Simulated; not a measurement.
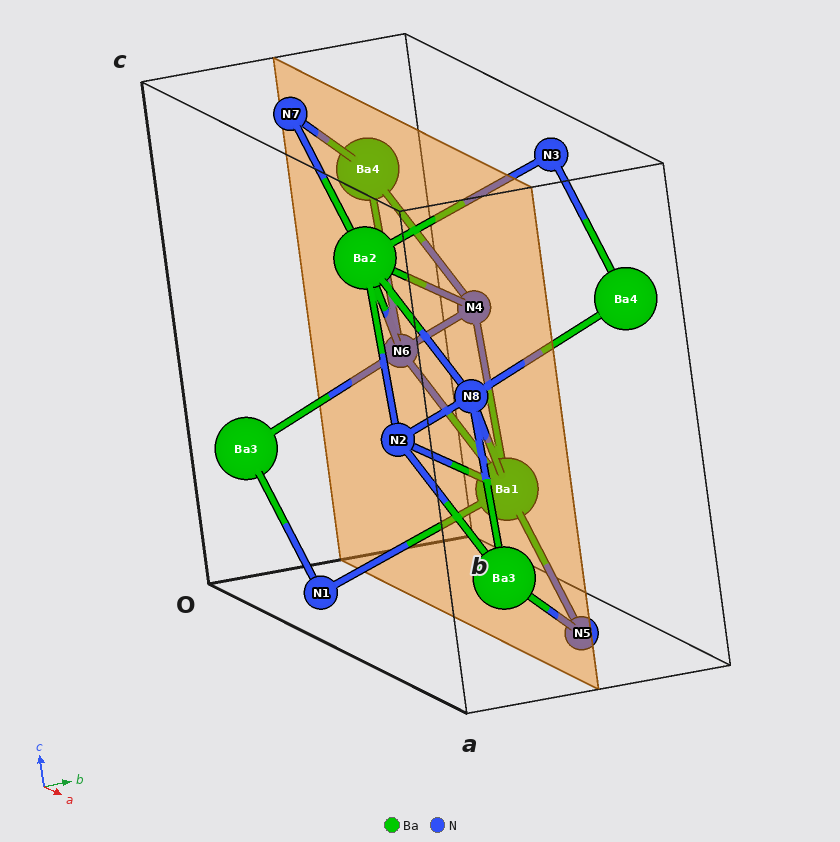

Crystal: BaN2, the geometry relaxed at fixed volume with DFT PBE, scalar-relativistic, plane waves, PAW. The shaded plane is a symmetry element of the crystal. The drawing is computed from the coordinates (standard cell, symmetry found to 0.002 Å).

a = 7.121 Å, b = 4.391 Å, c = 7.250 Å, α = 90.00°, β = 104.81°, γ = 90.00°.

```csv
atom,x,y,z
Ba1,0.5000,0.7057,0.2500
Ba2,0.5000,0.2943,0.7500
N1,0.2974,0.1457,0.0455
N2,0.7026,0.1457,0.4545
N3,0.7026,0.8543,0.9545
N4,0.2974,0.8543,0.5455
Ba3,0.0000,0.2057,0.2500
Ba4,0.0000,0.7943,0.7500
N5,0.7974,0.6457,0.0455
N6,0.2026,0.6457,0.4545
N7,0.2026,0.3543,0.9545
N8,0.7974,0.3543,0.5455
```

**Is it a mirror or a glide plane, and what is the operation?**

It is a glide plane with glide vector (0, 0, 1/2), parallel to (0 1 0), through (1/2, 1/2, 1/2): x, y, z → x, −y+1, z+1/2.

**Onto which atom does it carry each atom (up to whole multiples of a, b and c)?**

Ba1 → Ba2, Ba2 → Ba1, N1 → N4, N2 → N3, N3 → N2, N4 → N1, Ba3 → Ba4, Ba4 → Ba3, N5 → N8, N6 → N7, N7 → N6, N8 → N5.

The PBE fixed-volume relaxation behind this (6 atoms in its input) took 4 min of wall time on one thread of Intel Xeon Platinum 8175M (Skylake/Cascade Lake). The command was `dft run input.yaml --threads 1 --pin off --max-ram 2560MiB --backend cpu --events-out ev --progress --plain --runs-dir out`. The host was shared with other jobs. The program was a development build.
